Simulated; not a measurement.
Run report: TiAl3H, single-point calculation

The run: single-point calculation of TiAl3H (slab, 10 atoms in the cell). Method and program: DFT LDA, scalar-relativistic, plane waves, PAW, PAW set soft_1, no spin polarisation.

The structure derives from a Materials Project entry. Figures and captions count atoms from 1; the log counts them from 0 in places.

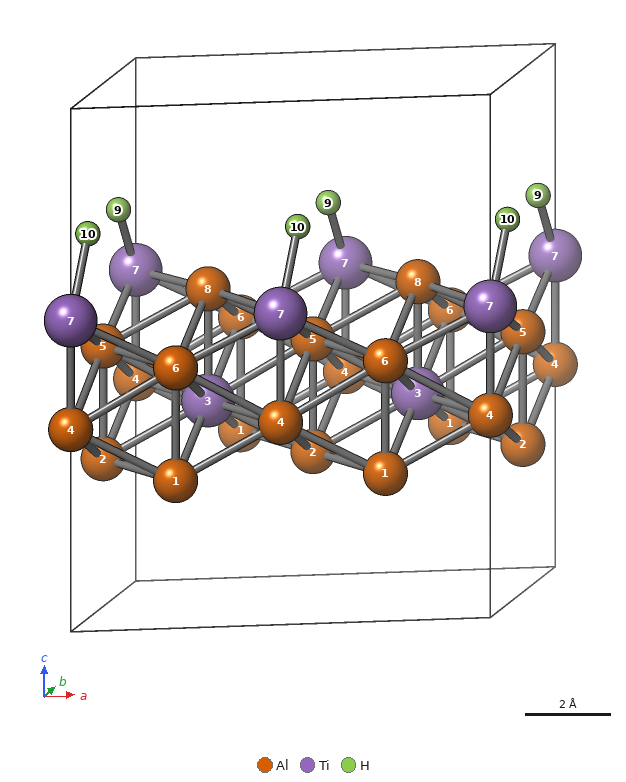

Figure 1. The input geometry (ball-and-stick view of the 2 × 1 repeat of the cell, with the vacuum cut short, seen slightly off an axis; atoms are numbered from 1 in the order of the input).

## The input
```yaml
crystal:
  lattice:
    - [5.0133158832, 0.0, 0.0]
    - [2.1650041019, 4.5217356605, 0.0]
    - [0.0, 0.0, 22.0677223531]
  atoms:
    - { symbol: Al, position: [0.5, 0.0, 0.1812602105] }
    - { symbol: Al, position: [0.0, 0.5, 0.1812602105] }
    - { symbol: Ti, position: [0.5, 0.5, 0.2418017965] }
    - { symbol: Al, position: [0.0, 0.0, 0.2418017965] }
    - { symbol: Al, position: [0.0, 0.5, 0.3061179612] }
    - { symbol: Al, position: [0.5, 0.0, 0.3061179612] }
    - { symbol: Ti, position: [0.0, 0.0, 0.3624433202] }
    - { symbol: Al, position: [0.5, 0.5, 0.3655892631] }
    - { symbol: H, position: [0.0, -0.2642961327, 0.4439843041] }
    - { symbol: H, position: [0.0, 0.2642961327, 0.4439843041] }
basis:
  ecutwfc: 420
kpoints:
  mp_grid: { grid: [6, 6, 1] }
hamiltonian:
  xc: lda
  pseudopotentials: { kind: paw, paw: { folder: soft_1 } }
scf:
  occupations: { method: gaussian, width: 0.1 }
output:
  forces: true
  eigenvalues: true
  write_density: true
  write_potential: true
  elf: true
  volumetric_format: npy
efield:
  axis: 3
  dipole_correction: true
  ramp_width: 0.04
```

Launched with:
```bash
dft run input.yaml --threads 1 --pin off --max-ram 3072MiB --backend cpu --events-out ev --progress --plain --runs-dir out
```

## Output
```
Warning: [file] the record states the generating functional pbe (its physics header spells it `PBE`), which answers neither for hamiltonian.xc's functional nor for the lda family's — results may be inconsistent (PPs are generated against a specific XC)
Warning: [file] the record states the generating functional pbe (its physics header spells it `PBE`), which answers neither for hamiltonian.xc's functional nor for the lda family's — results may be inconsistent (PPs are generated against a specific XC)
Warning: [file] the record states the generating functional pbe (its physics header spells it `PBE`), which answers neither for hamiltonian.xc's functional nor for the lda family's — results may be inconsistent (PPs are generated against a specific XC)
Engine: dft, aarch64-unknown-linux-gnu
Pseudopotentials: kind: paw
Pseudopotential: Al, paw, valence charge 3, recommended cutoff 420 eV (normal), [file]
Pseudopotential: Ti, paw, valence charge 12, recommended cutoff 420 eV (normal), [file]
Pseudopotential: H, paw, valence charge 1, recommended cutoff 420 eV (normal), [file]
Functional definition: SPW92
  exchange = slater_x
  correlation = pw_c
Crystal: 10 atoms, lattice volume = 500.251 Å³
Basis set: ecut = 420 eV, 9759 PW (Γ)
Bands: 32, of which v1, the nominal top of the filled ones, is band 22 counted from 1 (21 counted from 0)
Symmetry: 2 space group operations
Space group: P2 (ITA 3), of the structure as read, at distance tolerance 7.9e-5 Å
k-points: 20 of 36
Non-local potential: Al, projectors of the file, l = 0: 2, l = 1: 2, l = 2: 1
Non-local potential: Ti, projectors of the file, l = 0: 3, l = 1: 2, l = 2: 3, l = 3: 1
Non-local potential: H, projectors of the file, l = 0: 2, l = 1: 1
PAW form: soft (Blöchl's): semilocal exchange-correlation on the pseudo side does not see the compensation charge
PAW frozen core: Al, regenerated for the run's functional, and the local potential with it (the file was generated under x = pbe(κ = 0.804, μ = 0.2195149727645171), c = pbe(β = 0.06672455060314922))
PAW frozen core: Ti, regenerated for the run's functional, and the local potential with it (the file was generated under x = pbe(κ = 0.804, μ = 0.2195149727645171), c = pbe(β = 0.06672455060314922))
PAW one-centre angular grid: Al, 110 points (default); XC on 64 Gauss nodes
PAW one-centre angular grid: Ti, 590 points (default); XC on 64 Gauss nodes
PAW one-centre angular grid: H, 110 points (default); XC on 64 Gauss nodes
Initial density: superposition of atomic densities (neutral atoms: chi_scale 0, normalization atom)
Initial wavefunctions: pseudopotential atomic-orbital guess
Functional: x = slater, c = lda
SCF iter   1: F=—  HF=-8008.093279 eV  |F-HF|=—  |Δ(HF+E_count)|=         —  Δρ=2.40e-2  dr2=1.67e1  ethr=3.10e-3  p=0.000 e·Å  D=5.50e-7 V/Å  ΔV_dip=-0.00 eV  dr2_dipole=4.61e-1  V_vac-E_F(+/−)=7.90/7.90 eV  ⟨swp⟩=8.9  Hψ=3803  notcnv=0
efield: sawtooth ramp at fractional position 0.7926 (placed from the atoms, in the widest stretch of the axis that holds none; the zero of the levels goes with the place), width 0.0400; the density the first Hamiltonian is built on has a dipole p = 0.000 e·Å; the dipole correction subtracts the counter field D = 5.50e-7 V/Å, which shifts the + side's vacuum level by -0.00 eV against the − side's; the planar-averaged density in the ramp window peaks in size at 2.2e-6 e/Å³
preconditioner: auto → LDOS  [metal: Δε(μ)=0.073 eV  Ē_g=4.840 eV  σ=0.100 eV  W_gap=0.39  n_scr=62 (ndim 8)  ℏωp=8.8 eV  f_vac=0.570  D(μ)=5.77/eV (n_scr^D=22)  β→1.0]
SCF iter   2: F=—  HF=-8006.003445 eV  |F-HF|=—  |Δ(HF+E_count)|=    2.09e0  Δρ=1.83e-2  dr2=9.26e0  ethr=3.10e-3  p=-0.427 e·Å  D=-1.54e-1 V/Å  ΔV_dip=3.41 eV  dr2_dipole=6.21e-1  V_vac-E_F(+/−)=6.20/2.80 eV  ⟨swp⟩=5.9  Hψ=1845  notcnv=0  defer=41
SCF iter   3: F=—  HF=-8005.021512 eV  |F-HF|=—  |Δ(HF+E_count)|=   9.82e-1  Δρ=3.42e-3  dr2=3.04e-1  ethr=3.10e-3  p=-0.183 e·Å  D=-6.63e-2 V/Å  ΔV_dip=1.46 eV  dr2_dipole=1.85e-2  V_vac-E_F(+/−)=6.48/5.02 eV  ⟨swp⟩=3.6  Hψ=1364  notcnv=0  defer=58
SCF iter   4: F=—  HF=-8004.971753 eV  |F-HF|=—  |Δ(HF+E_count)|=   4.98e-2  Δρ=1.35e-3  dr2=1.43e-2  ethr=6.91e-4  p=-0.236 e·Å  D=-8.55e-2 V/Å  ΔV_dip=1.89 eV  dr2_dipole=6.19e-4  V_vac-E_F(+/−)=6.33/4.45 eV  ⟨swp⟩=2.3  Hψ=945  notcnv=0  defer=58
SCF iter   5: F=—  HF=-8004.969738 eV  |F-HF|=—  |Δ(HF+E_count)|=   2.02e-3  Δρ=4.74e-4  dr2=2.73e-3  ethr=3.25e-5  p=-0.239 e·Å  D=-8.64e-2 V/Å  ΔV_dip=1.91 eV  dr2_dipole=3.85e-4  V_vac-E_F(+/−)=6.30/4.39 eV  ⟨swp⟩=2.1  Hψ=901  notcnv=0  defer=58
SCF iter   6: F=—  HF=-8004.969702 eV  |F-HF|=—  |Δ(HF+E_count)|=   3.62e-5  Δρ=1.81e-4  dr2=3.87e-4  ethr=6.21e-6  p=-0.237 e·Å  D=-8.56e-2 V/Å  ΔV_dip=1.89 eV  dr2_dipole=7.15e-5  V_vac-E_F(+/−)=6.29/4.40 eV  ⟨swp⟩=2.1  Hψ=837  notcnv=0  defer=58
SCF iter   7: F=—  HF=-8004.969705 eV  |F-HF|=—  |Δ(HF+E_count)|=   3.29e-6  Δρ=7.64e-5  dr2=6.07e-5  ethr=8.80e-7  p=-0.235 e·Å  D=-8.50e-2 V/Å  ΔV_dip=1.88 eV  dr2_dipole=3.35e-6  V_vac-E_F(+/−)=6.29/4.41 eV  ⟨swp⟩=2.4  Hψ=932  notcnv=0  defer=58
SCF iter   8: F=—  HF=-8004.969753 eV  |F-HF|=—  |Δ(HF+E_count)|=   4.77e-5  Δρ=1.86e-5  dr2=3.31e-6  ethr=1.38e-7  p=-0.235 e·Å  D=-8.49e-2 V/Å  ΔV_dip=1.87 eV  dr2_dipole=2.53e-8  V_vac-E_F(+/−)=6.29/4.41 eV  ⟨swp⟩=1.8  Hψ=740  notcnv=0  defer=58
SCF iter   9: F=—  HF=-8004.969753 eV  |F-HF|=—  |Δ(HF+E_count)|=   8.67e-7  Δρ=4.95e-6  dr2=2.02e-7  ethr=7.51e-9  p=-0.235 e·Å  D=-8.49e-2 V/Å  ΔV_dip=1.87 eV  dr2_dipole=4.15e-10  V_vac-E_F(+/−)=6.29/4.41 eV  ⟨swp⟩=2.1  Hψ=830  notcnv=0  defer=58
SCF iter  10: F=-8004.969754 eV  HF=-8004.969754 eV  |F-HF|=1.35e-8  |Δ(HF+E_count)|=   1.54e-7  Δρ=1.43e-6  dr2=1.62e-8  ethr=2.27e-10  p=-0.235 e·Å  D=-8.49e-2 V/Å  ΔV_dip=1.87 eV  dr2_dipole=1.59e-12  V_vac-E_F(+/−)=6.29/4.41 eV  ⟨swp⟩=25.4  Hψ=6053  notcnv=0
SCF 1 converged in 10 iterations: F = -8004.969754 eV  dr2 = 1.62e-8
  greatest PAW one-centre occupation: 0.998 electrons in one spin orbital (limit 2), on the Ti atom at site 6 (counted from 0), in its partial waves of l = 0
```

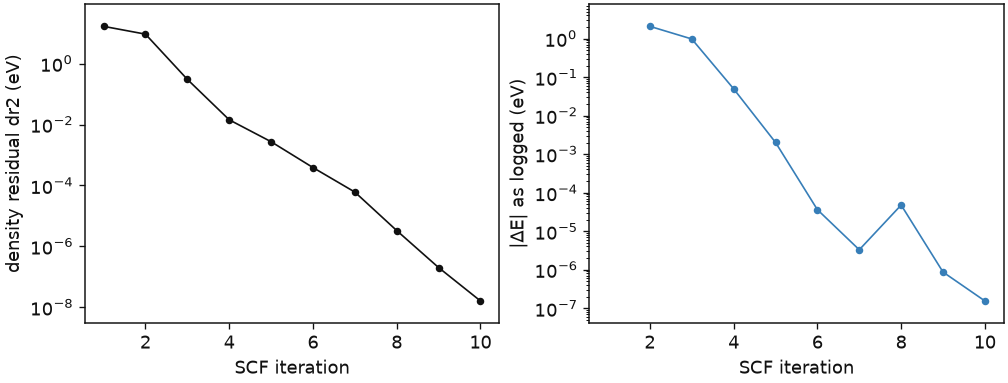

Figure 2. Convergence of the self-consistent field: density residual dr2 and size of the energy change against the SCF iteration. The residual falls at every step.

```
WARN: The output density's exchange-correlation potential varies sharply where the density is thin. Do not read a vacuum level from v_tot or v_xc, or from such a field of the output density. On a cell that repeats whose density bears no net charge and no dipole along the vacuum's axis use v_es (v_loc + v_h of the components); under efield.dipole_correction with no amplitude use v_es + v_field, which holds any external_charges[].barrier, or the levels of the report's work_function block, which leave it out; under a non-zero efield.amplitude the vacuum is tilted and has no level; on a cell that repeats and bears such a dipole with no correction it is tilted too, and efield.dipole_correction with no amplitude gives each side of its ramp a level where efield: is served; in a cell that repeats whose density bears a net charge (total_charge, or a fill off its count) it is curved and has none; of a slab under crystal.periodic whose density bears no net charge use v_es, which has a level on each side, short of where the two are joined; of another it falls or rises all the way out and has none; of a slab beside external_charges read slab_vacuum_level instead, which it has where they leave it neutral. The grid or the basis barely resolves most such structure, and the values can differ between equally converged runs; as a rule a tighter scf.convergence.dr2_threshold does not remove it. Where the density itself ripples (under the LDA too) a higher basis.ecutwfc lessens it. The files hold the spikes' plane waves up to the density's cutoff. Files: v_tot_of_output_density and the like, and their columns of v_z.tsv (output.write_potential); v_xc_of_output_density and the like, and their columns of v_comp_z.tsv (output.write_potential_components). Measured: with its Gaussian average of σ = 0.25 Å subtracted twice, the exchange-correlation potential is over 0.1 eV at 128 of the grid points where the equally averaged density (valence and model cores) is under 1e-3 e/Å³, and 0.298 eV at the most among them, at an averaged density of 1.6e-5 e/Å³. The input density's (outcome.potential() and, of a run that writes arrays, v_tot and v_xc) is over 0.1 eV, so measured, at 123 points of its own thin density, 0.296 eV at the most. See output.write_potential in the manual, Limitations
SCF converged after 10 iterations
Free energy (F): -8004.969754 eV
Harris-Foulkes:  -8004.969754 eV  (|F-HF|=1.35e-8)
Internal energy: -8004.927529 eV  (E = F + TS)
E sigma→0 (E₀):  -8004.948641 eV
Entropy (-TS):   -0.042224 eV (-4.222 meV/atom)
Fermi energy:    -1.547872 eV
Dipole field:    D = -0.084944 V/Å  (p = -0.234833 e·Å, saw-weighted, corrected)
Work function:   Φ+ = 6.2863 eV   Φ− = 4.4118 eV
Levels:          The Fermi level and band energies are counted from a zero that moves with the ramp; work functions are not
--- Per-component energies (eV) ---
  E_band       = -761.837780
  E_kinetic    = 709.793124
  E_local      = -18072.115007  (includes V_loc(G=0)·N_el)
  E_nonlocal   = 197.478385
  E_hartree    = 8627.895348
  E_xc         = -463.315143
  E_vxc        = -478.249902  (∫ρ·V_xc dr)
  E_paw        = -4659.908558  (= ΣΔE_a)
  E_vpaw       = -372.931103  (= ΣTr[D̂ρ^β])
  E_aug_tail   = -0.001567  (compensation charges beyond the density's cutoff)
  E_efield     = 0.009974  (sawtooth field / dipole correction)
  E_vefield    = -1.610937  (∫n·V_field dr)
  E_ewald      = 5654.249714
  E_core_change = 0.986201  (= ΣΔE_core)
  E_smearing   = -0.042224  (= −TS)
  E_closure    = -0.000000  (closes the sum)
  Σ components = -8004.969754   (vs F -8004.969754, Δ=0.00e0)
--- Forces (eV/Å), atoms counted from 1 ---
  atom   1  Al     0.00000000     0.00000000     0.59630255
  atom   2  Al     0.00000000     0.00000000     0.55473871
  atom   3  Ti     0.00000000     0.00000000    -0.19385419
  atom   4  Al     0.00000000     0.00000000    -0.66504210
  atom   5  Al     0.00000000     0.00000000    -0.28114926
  atom   6  Al     0.00000000     0.00000000    -0.07874591
  atom   7  Ti     0.00000000     0.00000000     2.26565727
  atom   8  Al     0.00000000     0.00000000     0.98592374
  atom   9  H      0.97273333     0.37891222    -1.59184610
  atom  10  H     -0.97273333    -0.37891222    -1.59184610
  max |Σ_I F_I| component: 1.39e-4 eV/Å
--- Band table (eV; the first three rows and the last of 20) ---
  k-point 0: bands = ["-57.5199", "-57.4851", "-34.2237", "-34.2019", "-34.0499", "-34.0377", "-34.0372", "-33.9926", "-10.6252", "-8.2985", "-5.5365", "-4.8789", "-4.5344", "-4.0515", "-3.5850", "-3.5445", "-3.4548", "-2.6262", "-2.5408", "-2.4596", "-1.9605", "-1.7740", "-1.6506", "-1.5296", "-0.4511", "0.0711", "0.3487", "0.7606", "0.8081", "0.8377", "1.4115", "1.4983"]
  k-point 1: bands = ["-57.5199", "-57.4851", "-34.2237", "-34.2019", "-34.0500", "-34.0385", "-34.0370", "-33.9928", "-10.4233", "-8.1203", "-6.1772", "-5.4127", "-4.4866", "-4.2801", "-3.7656", "-3.4740", "-2.9952", "-2.7965", "-2.3502", "-2.2788", "-1.9309", "-1.8302", "-1.7464", "-1.2456", "-0.3654", "-0.2617", "0.3531", "0.4617", "0.6743", "1.1080", "1.4747", "1.7706"]
  k-point 2: bands = ["-57.5198", "-57.4851", "-34.2239", "-34.2019", "-34.0500", "-34.0398", "-34.0371", "-33.9931", "-9.8309", "-7.8069", "-7.3597", "-5.7080", "-4.9445", "-4.5176", "-4.3530", "-3.2195", "-3.0565", "-2.7739", "-2.1415", "-2.0854", "-1.9573", "-1.6402", "-1.3199", "-0.9479", "-0.7865", "-0.2508", "0.2236", "0.3460", "0.9051", "1.1557", "1.4075", "1.7649"]
  k-point 19: bands = ["-57.5199", "-57.4851", "-34.2233", "-34.2031", "-34.0506", "-34.0387", "-34.0375", "-33.9932", "-9.0542", "-8.1588", "-6.9168", "-6.7590", "-5.5721", "-4.5548", "-3.8278", "-3.5873", "-3.5201", "-2.9065", "-2.5246", "-1.9218", "-1.7394", "-1.1150", "-1.0052", "-0.8012", "-0.7376", "-0.6919", "-0.0550", "0.2076", "0.6930", "0.9922", "1.1810", "1.9976"]
```

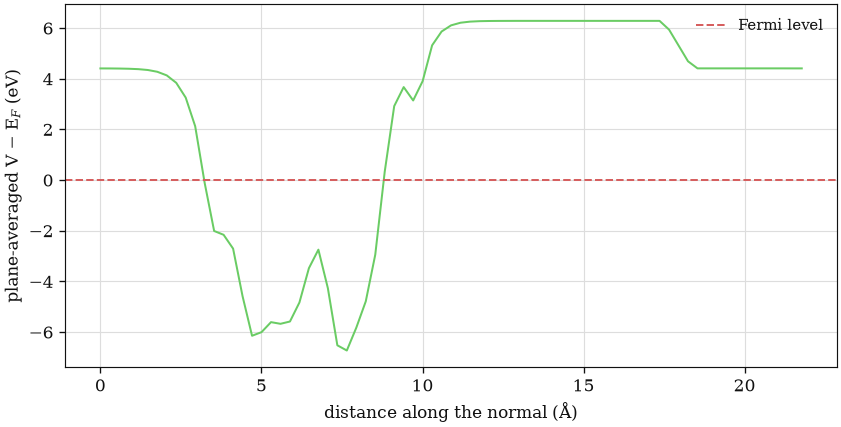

Figure 3. Plane average of the electrostatic potential energy of an electron across the cell, from the Fermi level. The vacuum level lies 6.29 eV above the Fermi level on the upper side and 4.41 eV on the lower.

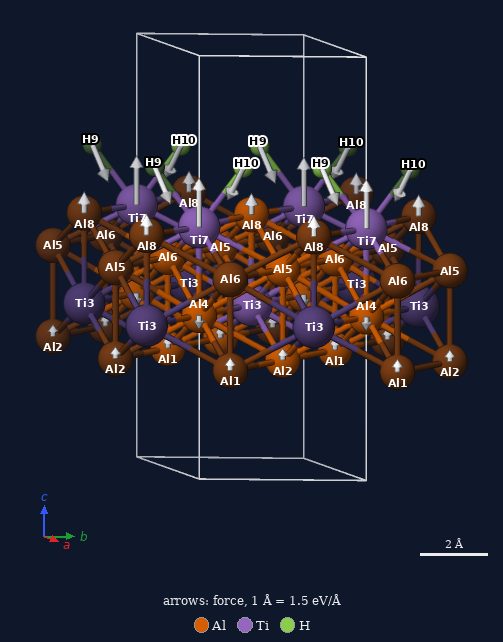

Figure 4. Forces on the atoms as white arrows (ball-and-stick view of the cell of the calculation, with the vacuum cut short, seen slightly off an axis; neighbours outside the cell are drawn fainter; atoms are numbered from 1 in the order of the input); the smallest are left out. The largest act on Ti7 (2.27 eV/Å); H9, H10 (1.90 eV/Å); Al8 (0.99 eV/Å). The geometry is not a stationary point of this energy.

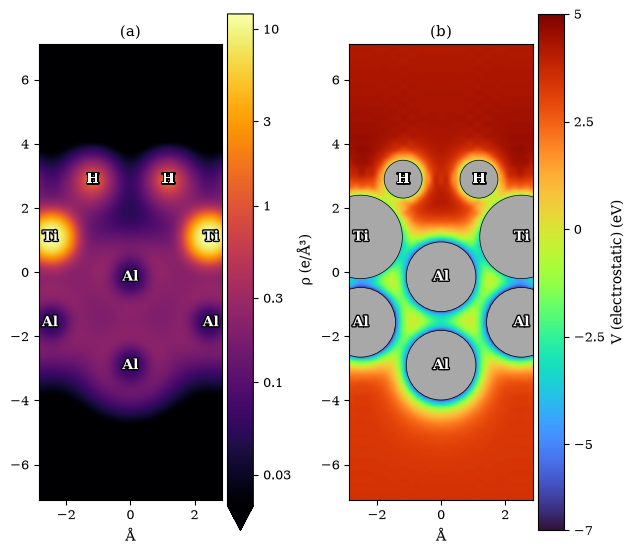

Figure 5. (a) valence charge density (pseudo); (b) electrostatic potential (local pseudopotential plus Hartree) felt by an electron on the (100) plane of the calculation cell, a cut from vacuum to vacuum. Grey discs, where drawn, cover atomic cores. The section cuts through Al, Ti and H sites. Ti–H (2.23 Å): ρ at the midpoint is about 0.29 e/Å³, with its minimum of 0.25 e/Å³ about 1.3 Å from Ti. Ti–Al (2.66 Å): the density is about 0.25 e/Å³ at the midpoint. Al–Al (2.76 Å): ρ is about 0.22 e/Å³ halfway. Ti–Al (2.80 Å): the density is about 0.22 e/Å³ at the midpoint. Al–Al (2.84 Å): ρ is about 0.21 e/Å³ halfway. The density dies away to nearly zero in the vacuum. In a PAW calculation such maps are meaningful between the atoms, not at the nuclei.

## Results in brief

| quantity | value |
| --- | --- |
| outcome | converged |
| electrons treated | 44 |
| free energy | −8004.9698 eV |
| work function, top face | 6.29 eV |
| work function, bottom face | 4.41 eV |
| Fermi energy | −1.548 eV |
| gap on the k-point mesh | none (metallic) |
| work function (upper face) | 6.29 eV |
| largest force (length of the vector) | 2.266 eV/Å |
| hardware | 1 thread of Arm Neoverse V1, 24 GiB of memory available, shared host |
| wall time | 45 s |
| peak memory | 0.6 GiB |

## Remarks

The program warns: the PAW datasets were made with another functional; the exchange-correlation potential is rough where the density is thin.
